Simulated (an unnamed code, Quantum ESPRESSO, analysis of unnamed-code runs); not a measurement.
# H_i (+1) in LaVO₄ (I4_1/amd): what the highest mode of the displaced atoms depends on

How far must the settings be pushed before the highest mode of the displaced atoms of H_i (+1) in LaVO₄ (I4_1/amd) settles, and what does each step cost?

Plane-wave PAW DFT in the unnamed code at the zone centre of each supercell. After a relaxation a few atoms at the defect (those nearest to its light atom or its centre) are displaced, the others held, and the harmonic modes are solved. Times come from shared hosts of several kinds and count the displaced-atom runs alone. These are calculated values, not measurements.

The space group named is that of the starting entry; the relaxed host can have a higher one. Starting site of the defect: antibonding, by O. In the base set-up the atom that carries the highest mode (H) ends with O at 1.01, O at 1.85, V at 2.33, O at 2.56, V at 2.67, O at 2.70 and O at 2.73 Å as nearest neighbours. The structures are local minima reached from one kind of start; other sites or distortions can lie lower, and none is compared here.

**1. Size of the cell**

Images of the defect overlap, and the zone centre samples the host's bands coarsely; both fade as cells grow, though unevenly, since the sampling depends on the cell's shape. All at PBEsol, 420 eV.

| host atoms (repeat) | highest modes (cm⁻¹) | highest lies on | atoms displaced | wall time × threads | note |
| --- | --- | --- | --- | --- | --- |
| 24 (6.5 Å) | 2922, 1050, 817 | H25, share 0.94 | 5 | 30 s × 4 |  |
| 48 (9.9 Å) | 3027, 1014, 784 | H49, share 0.94 | 5 | 71 s × 4 |  |
| 96 (12.4 Å) | 2989, 1026, 799 | H97, share 0.94 | 5 | 6.4 min × 4 |  |
| 144 (12.4 Å) | 3014, 1022, 789 | H145, share 0.94 | 5 | 35 min × 4 |  |

Over cells of 24 to 144 atoms the highest mode of the displaced atoms lies between 2922 and 3027 cm⁻¹, ends at 3014 and is still moving by 25 cm⁻¹ between the last two steps. It doesn't move in one direction.

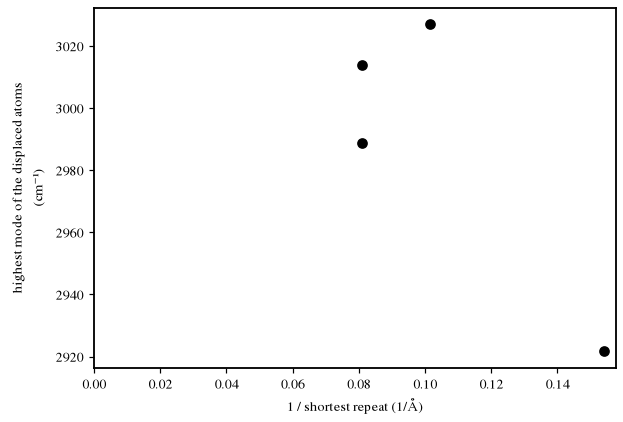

The highest mode of the displaced atoms against the inverse repeat of the cell.

**2. Plane-wave cutoff**

The host’s cell is kept, and all else is run anew at each cutoff; differences of energies settle sooner than total energies. 48 host atoms, PBEsol.

| cutoff (eV) | highest modes (cm⁻¹) | highest lies on | atoms displaced | wall time × threads | note |
| --- | --- | --- | --- | --- | --- |
| 420 | 3027, 1014, 784 | H49, share 0.94 | 5 | 71 s × 4 |  |
| 520 | 3034, 1012, 782 | H49, share 0.94 | 5 | 2.6 min × 4 |  |
| 700 | 3027, 1014, 784 | H49, share 0.94 | 5 | 2.3 min × 4 |  |

Against the cutoff it is within about 10 cm⁻¹ of the last value from 420 eV on. The lowest cutoff compared, 420 eV, is off by 0 cm⁻¹.

**3. Functional**

Each functional has its own host cell and relaxed structures. 48 host atoms. r2SCAN runs at 500 eV.

| functional | highest modes (cm⁻¹) | highest lies on | atoms displaced | wall time × threads | note |
| --- | --- | --- | --- | --- | --- |
| LDA | 2702, 1069, 895 | H49, share 0.93 | 6 | 78 s × 4 |  |
| PBEsol | 3027, 1014, 784 | H49, share 0.94 | 5 | 71 s × 4 |  |
| r2SCAN | 3409, 992, 772 | H49, share 0.94 | 5 | 5.4 min × 4 | grid coarser than the program advises |

The functionals span 707 cm⁻¹, from LDA (2702) to r2SCAN (3409).

**4. Another program**

The same cell of 48 host atoms and the same functional (PBEsol) in Quantum ESPRESSO 7.5, with its own relaxed host cell, other potentials and other cutoffs, and force constants from separate displaced runs.

| program, potentials | highest modes (cm⁻¹) | highest lies on | atoms displaced | wall time × threads | note |
| --- | --- | --- | --- | --- | --- |
| unnamed code, own PAW | 3027, 1014, 784 | H49, share 0.94 | 5 | 71 s × 4 |  |
| Quantum ESPRESSO, GBRV 1.5 PBEsol, 45 Ry | 2190, 1622, 670 | H49, share 0.90 | 5 | – | unlike the base (H has O 1.06, O 1.45, La 2.28, La 2.29 Å) |

**5. Number of displaced atoms**

A local mode needs only the atoms that take part in it. 48 host atoms, PBEsol.

| asked for | highest modes (cm⁻¹) | highest lies on | atoms displaced | wall time × threads | note |
| --- | --- | --- | --- | --- | --- |
| 1 | 2933, 988, 751 | H49, share 1.00 | 1 | 39 s × 4 |  |
| 2 | 3026, 1010, 766 | H49, share 0.94 | 2 | 70 s × 4 |  |
| 4 | 3027, 1014, 783 | H49, share 0.94 | 4 | 2.3 min × 4 |  |
| 5 | 3027, 1014, 784 | H49, share 0.94 | 5 | 71 s × 4 |  |
| 8 | 3027, 1018, 891 | H49, share 0.94 | 8 | 4.5 min × 4 |  |
| 14 | 3027, 1019, 894 | H49, share 0.94 | 14 | 7.9 min × 4 |  |

Against the number of displaced atoms the highest mode is within about 10 cm⁻¹ of the last value from 2 atoms on. The lower modes can settle later.

**6. What came out**

```
highest mode of the displaced atoms, largest cell compared (144 atoms, PBEsol) : 3014 cm⁻¹
spread over the cutoffs                                                        : 7 cm⁻¹
spread over these functionals                                                  : 707 cm⁻¹
```

What this shows: Among the rows shown, the highest mode of the displaced atoms spans, largest first: the local or semilocal functional (707 cm⁻¹), the cell (size and shape) (105 cm⁻¹), the number of displaced atoms (94 cm⁻¹) and the cutoff (7 cm⁻¹). Each range rests on a few rows, one of which can set it, so near ranges are not ranked by this. Harmonic modes with the far atoms held. The modes aren't set against the host's spectrum here; a mode inside it is discrete only because the far atoms are held. Rows marked as unlike the base differ from it in neighbours, bond lengths or modes: another site, or the same one much changed. They are left out of the comparisons, so the ranges can understate what a setting does, and which structure lies lower wasn't compared. The number of displaced atoms differs between some rows, which moves the lower modes more than the highest. 2 more set-ups of this series ran and are not shown (cutoff 280, cutoff 340): failed, did not pass the tests of state used here, repeated a row, stood alone in its kind, or finished and is held back. With them the ranges can be wider and the order can change.

Measured cost of this study's runs, whether or not they are used above, on shared hosts:

| program | run | level | formula | atoms | charge | k-mesh | cutoff | hardware | runs | wall time |
| --- | --- | --- | --- | --- | --- | --- | --- | --- | --- | --- |
| unnamed code | SCF | PBEsol | LaVO4 | 12 to 144 | 0 | 1×1×1 to 6×6×6 | 420 eV | 4 threads of Arm Neoverse V1 | 4 | 4.4 to 50 s each |
| unnamed code | relaxation of atoms | PBEsol | LaVO4; La24V24HO96; La8V8HO32 | 36 to 145 | 0 to +1 | 1×1×1 to 2×2×1 | 420 eV | 4 threads of Arm Neoverse V1 | 6 | 14 s to 21 min each |
| unnamed code | write-host-input (post-processing) | PBEsol | LaVO4 | 12 | 0 | – | – | 4 threads of Arm Neoverse V1 | 3 | 0.73 to 0.8 s each |
| unnamed code | SCF, from a saved state | PBEsol | La24V24HO96; La8V8HO32 | 49 to 145 | +1 | 1×1×1 | 420 eV | 4 threads of Arm Neoverse V1 | 2 | 5.5 to 61 s each |
| unnamed code | SCF, from a saved state | PBEsol, spin-polarised | La24V24HO96; La8V8HO32 | 49 to 145 | 0 | 1×1×1 | 420 eV | 4 threads of Arm Neoverse V1 | 2 | 24 s to 4.7 min each |
| unnamed code | SCF and bands | PBEsol | LaVO4 | 12 | 0 | 6×6×6 | 420 eV | 4 threads of Arm Neoverse V1 | 2 | 19 to 23 s each |
| unnamed code | place-levels (post-processing) | PBEsol | La24V24HO96; La8V8HO32 | 49 to 145 | 0 | – | – | 4 threads of Arm Neoverse V1 | 2 | 0.17 to 0.24 s each |
| unnamed code | DFPT phonons | PBEsol | LaVO4 | 12 | 0 | 5×5×5 | 420 eV | 4 threads of Arm Neoverse V1 | 1 | 7.4 min |
| unnamed code | phonons of some atoms, from a saved state | PBEsol | La24V24HO96; La8V8HO32 | 49 to 145 | +1 | 1×1×1 | 420 eV | 4 threads of Arm Neoverse V1 | 6 | 39 s to 35 min each |
| unnamed code | cell relaxation | PBEsol | LaVO4 | 12 | 0 | 6×6×6 | 420 eV | 8 threads of Intel Xeon Platinum 8375C at 2.90GHz (Ice Lake) | 1 | 16 s |
| unnamed code | DFPT phonons | PBEsol | LaVO4 | 12 | 0 | 5×5×5 | 420 eV | 8 threads of Intel Xeon Platinum 8375C at 2.90GHz (Ice Lake) | 1 | 2.3 min |
| unnamed code | SCF | PBEsol | LaVO4 | 12 to 48 | 0 | 1×1×1 to 6×6×6 | 420 eV to 520 eV | 4 threads of Intel Xeon Platinum 8488C (Sapphire Rapids) | 6 | 0.83 to 10 s each |
| unnamed code | relaxation of atoms | PBEsol | various | 12 to 97 | 0 to +1 | 1×1×1 to 2×2×2 | 420 eV to 520 eV | 4 threads of Intel Xeon Platinum 8488C (Sapphire Rapids) | 10 | 1.4 s to 5.2 min each |
| unnamed code | write-host-input (post-processing) | PBEsol | LaVO4 | 12 | 0 | – | – | 4 threads of Intel Xeon Platinum 8488C (Sapphire Rapids) | 5 | 0.54 to 0.66 s each |
| unnamed code | SCF, from a saved state | PBEsol | La8V8HO32; La16V16HO64; La4V4HO16 | 25 to 97 | +1 | 1×1×1 to 2×2×2 | 420 eV to 520 eV | 4 threads of Intel Xeon Platinum 8488C (Sapphire Rapids) | 3 | 4.4 to 12 s each |
| unnamed code | SCF, from a saved state | PBEsol, spin-polarised | La8V8HO32; La16V16HO64; La4V4HO16 | 25 to 97 | 0 | 1×1×1 to 2×2×2 | 420 eV to 520 eV | 4 threads of Intel Xeon Platinum 8488C (Sapphire Rapids) | 3 | 19 to 54 s each |
| unnamed code | SCF and bands | PBEsol | LaVO4 | 12 | 0 | 2×2×2 to 6×6×6 | 420 eV to 520 eV | 4 threads of Intel Xeon Platinum 8488C (Sapphire Rapids) | 4 | 9.1 to 17 s each |
| unnamed code | place-levels (post-processing) | PBEsol | La8V8HO32; La16V16HO64; La4V4HO16 | 25 to 97 | 0 | – | – | 4 threads of Intel Xeon Platinum 8488C (Sapphire Rapids) | 4 | 0.06 to 0.15 s each |
| unnamed code | phonons of some atoms, from a saved state | PBEsol | La8V8HO32; La16V16HO64; La4V4HO16 | 25 to 97 | +1 | 1×1×1 | 420 eV to 520 eV | 4 threads of Intel Xeon Platinum 8488C (Sapphire Rapids) | 3 | 30 s to 6.4 min each |
| unnamed code | relaxation of atoms | PBEsol | La8V8HO32; LaVO4 | 48 to 49 | 0 to +1 | 1×1×1 | 420 eV to 700 eV | 4 threads of Intel Xeon 6975P-C (Granite Rapids) | 6 | 5.8 to 96 s each |
| unnamed code | write-host-input (post-processing) | PBEsol | LaVO4 | 12 | 0 | – | – | 4 threads of Intel Xeon 6975P-C (Granite Rapids) | 4 | 0.41 to 0.48 s each |
| unnamed code | SCF, from a saved state | PBEsol | La8V8HO32 | 49 | +1 | 1×1×1 | 420 eV to 700 eV | 4 threads of Intel Xeon 6975P-C (Granite Rapids) | 2 | 2.6 to 4.5 s each |
| unnamed code | SCF, from a saved state | PBEsol, spin-polarised | La8V8HO32 | 49 | 0 | 1×1×1 | 420 eV to 700 eV | 4 threads of Intel Xeon 6975P-C (Granite Rapids) | 2 | 11 to 19 s each |
| unnamed code | SCF | PBEsol | LaVO4 | 12 to 48 | 0 | 1×1×1 to 6×6×6 | 420 eV to 700 eV | 4 threads of Intel Xeon 6975P-C (Granite Rapids) | 4 | 3.2 to 7.1 s each |
| unnamed code | SCF and bands | PBEsol | LaVO4 | 12 | 0 | 6×6×6 | 420 eV to 700 eV | 4 threads of Intel Xeon 6975P-C (Granite Rapids) | 2 | 9.2 to 17 s each |
| unnamed code | place-levels (post-processing) | PBEsol | La8V8HO32 | 49 | 0 | – | – | 4 threads of Intel Xeon 6975P-C (Granite Rapids) | 2 | 0.11 to 0.12 s each |
| unnamed code | phonons of some atoms, from a saved state | PBEsol | La8V8HO32 | 49 | +1 | 1×1×1 | 420 eV to 700 eV | 4 threads of Intel Xeon 6975P-C (Granite Rapids) | 2 | 71 s to 2.3 min each |
| unnamed code | SCF | PBEsol | LaVO4 | 12 to 96 | 0 | 1×1×1 to 6×6×6 | 420 eV | 4 threads of Arm Neoverse V2 | 4 | 2.7 to 18 s each |
| unnamed code | relaxation of atoms | PBEsol | LaVO4 | 48 | 0 | 1×1×1 | 420 eV | 4 threads of Arm Neoverse V2 | 1 | 23 s |
| unnamed code | relaxation of atoms | LDA | La8V8HO32; LaVO4 | 48 to 49 | 0 to +1 | 1×1×1 | 420 eV | 4 threads of Intel Xeon 6975P-C (Granite Rapids) | 2 | 5.3 to 57 s each |
| unnamed code | cell relaxation | LDA | LaVO4 | 12 | 0 | 6×6×6 | 420 eV | 4 threads of Arm Neoverse N1 | 1 | 1.7 min |
| unnamed code | write-host-input (post-processing) | LDA | LaVO4 | 12 | 0 | – | – | 4 threads of Intel Xeon 6975P-C (Granite Rapids) | 1 | 0.46 s |
| unnamed code | SCF | LDA | LaVO4 | 12 to 48 | 0 | 1×1×1 to 6×6×6 | 420 eV | 4 threads of Arm Neoverse N1 | 2 | 8.1 to 9.6 s each |
| unnamed code | SCF | LDA | La8V8HO32; LaVO4 | 48 to 49 | 0 to +1 | 1×1×1 | 420 eV | 4 threads of Intel Xeon 6975P-C (Granite Rapids) | 2 | 4.2 to 5.2 s each |
| unnamed code | SCF | LDA, spin-polarised | La8V8HO32 | 49 | 0 | 1×1×1 | 420 eV | 4 threads of Intel Xeon 6975P-C (Granite Rapids) | 1 | 12 s |
| unnamed code | relaxation of atoms | LDA | LaVO4 | 48 | 0 | 1×1×1 | 420 eV | 4 threads of Arm Neoverse N1 | 1 | 39 s |
| unnamed code | SCF and bands | LDA | LaVO4 | 12 | 0 | 6×6×6 | 420 eV | 4 threads of Intel Xeon 6975P-C (Granite Rapids) | 1 | 8.8 s |
| unnamed code | place-levels (post-processing) | LDA | La8V8HO32 | 49 | 0 | – | – | 4 threads of Intel Xeon 6975P-C (Granite Rapids) | 1 | 0.13 s |
| unnamed code | DFPT phonons | LDA | LaVO4 | 12 | 0 | 5×5×5 | 420 eV | 4 threads of Intel Xeon 6975P-C (Granite Rapids) | 1 | 3.1 min |
| unnamed code | phonons of some atoms, from a saved state | LDA | La8V8HO32 | 49 | +1 | 1×1×1 | 420 eV | 4 threads of Intel Xeon 6975P-C (Granite Rapids) | 1 | 78 s |
| unnamed code | relaxation of atoms | PBEsol | LaVO4 | 96 | 0 | 1×1×1 | 420 eV | 4 threads of Arm Neoverse N1 | 1 | 2.9 min |
| unnamed code | SCF | r2SCAN | LaVO4 | 12 to 48 | 0 | 1×1×1 to 6×6×6 | 500 eV | 4 threads of Intel Xeon Platinum 8259CL at 2.50GHz (Skylake/Cascade Lake) | 3 | 9.8 to 17 s each |
| unnamed code | relaxation of atoms | r2SCAN | LaVO4; La8V8HO32 | 48 to 49 | 0 to +1 | 1×1×1 | 500 eV | 4 threads of Intel Xeon Platinum 8259CL at 2.50GHz (Skylake/Cascade Lake) | 4 | 23 s to 3.3 min each |
| unnamed code | write-host-input (post-processing) | r2SCAN | LaVO4 | 12 | 0 | – | – | 4 threads of Intel Xeon Platinum 8259CL at 2.50GHz (Skylake/Cascade Lake) | 2 | 1 to 1.2 s each |
| unnamed code | SCF, from a saved state | r2SCAN | La8V8HO32 | 49 | +1 | 1×1×1 | 500 eV | 4 threads of Intel Xeon Platinum 8259CL at 2.50GHz (Skylake/Cascade Lake) | 1 | 9.9 s |
| unnamed code | SCF, from a saved state | r2SCAN, spin-polarised | La8V8HO32 | 49 | 0 | 1×1×1 | 500 eV | 4 threads of Intel Xeon Platinum 8259CL at 2.50GHz (Skylake/Cascade Lake) | 1 | 36 s |
| unnamed code | SCF and bands | r2SCAN | LaVO4 | 12 | 0 | 6×6×6 | 500 eV | 4 threads of Intel Xeon Platinum 8259CL at 2.50GHz (Skylake/Cascade Lake) | 1 | 28 s |
| unnamed code | place-levels (post-processing) | r2SCAN | La8V8HO32 | 49 | 0 | – | – | 4 threads of Intel Xeon Platinum 8259CL at 2.50GHz (Skylake/Cascade Lake) | 1 | 0.25 s |
| unnamed code | phonons of some atoms, from a saved state | r2SCAN | La8V8HO32 | 49 | +1 | 1×1×1 | 500 eV | 4 threads of Intel Xeon Platinum 8259CL at 2.50GHz (Skylake/Cascade Lake) | 1 | 5.4 min |
| unnamed code | cell relaxation | r2SCAN | LaVO4 | 12 | 0 | 6×6×6 | 500 eV | 4 threads of Intel Xeon Platinum 8488C (Sapphire Rapids) | 1 | 42 s |

Each time is that of one step. Some steps read the files of earlier runs, which need not all be listed here.

[Logs are printed without paths, hosts, clocks, repeated set-up lines and the standing remarks that a program may print on its own settings, such as how far it seeks lower states.]

[Hosts, paths, dates, database ids (printed as entryN), source tags and the programs' standing remarks are cut or masked in the printed files.]
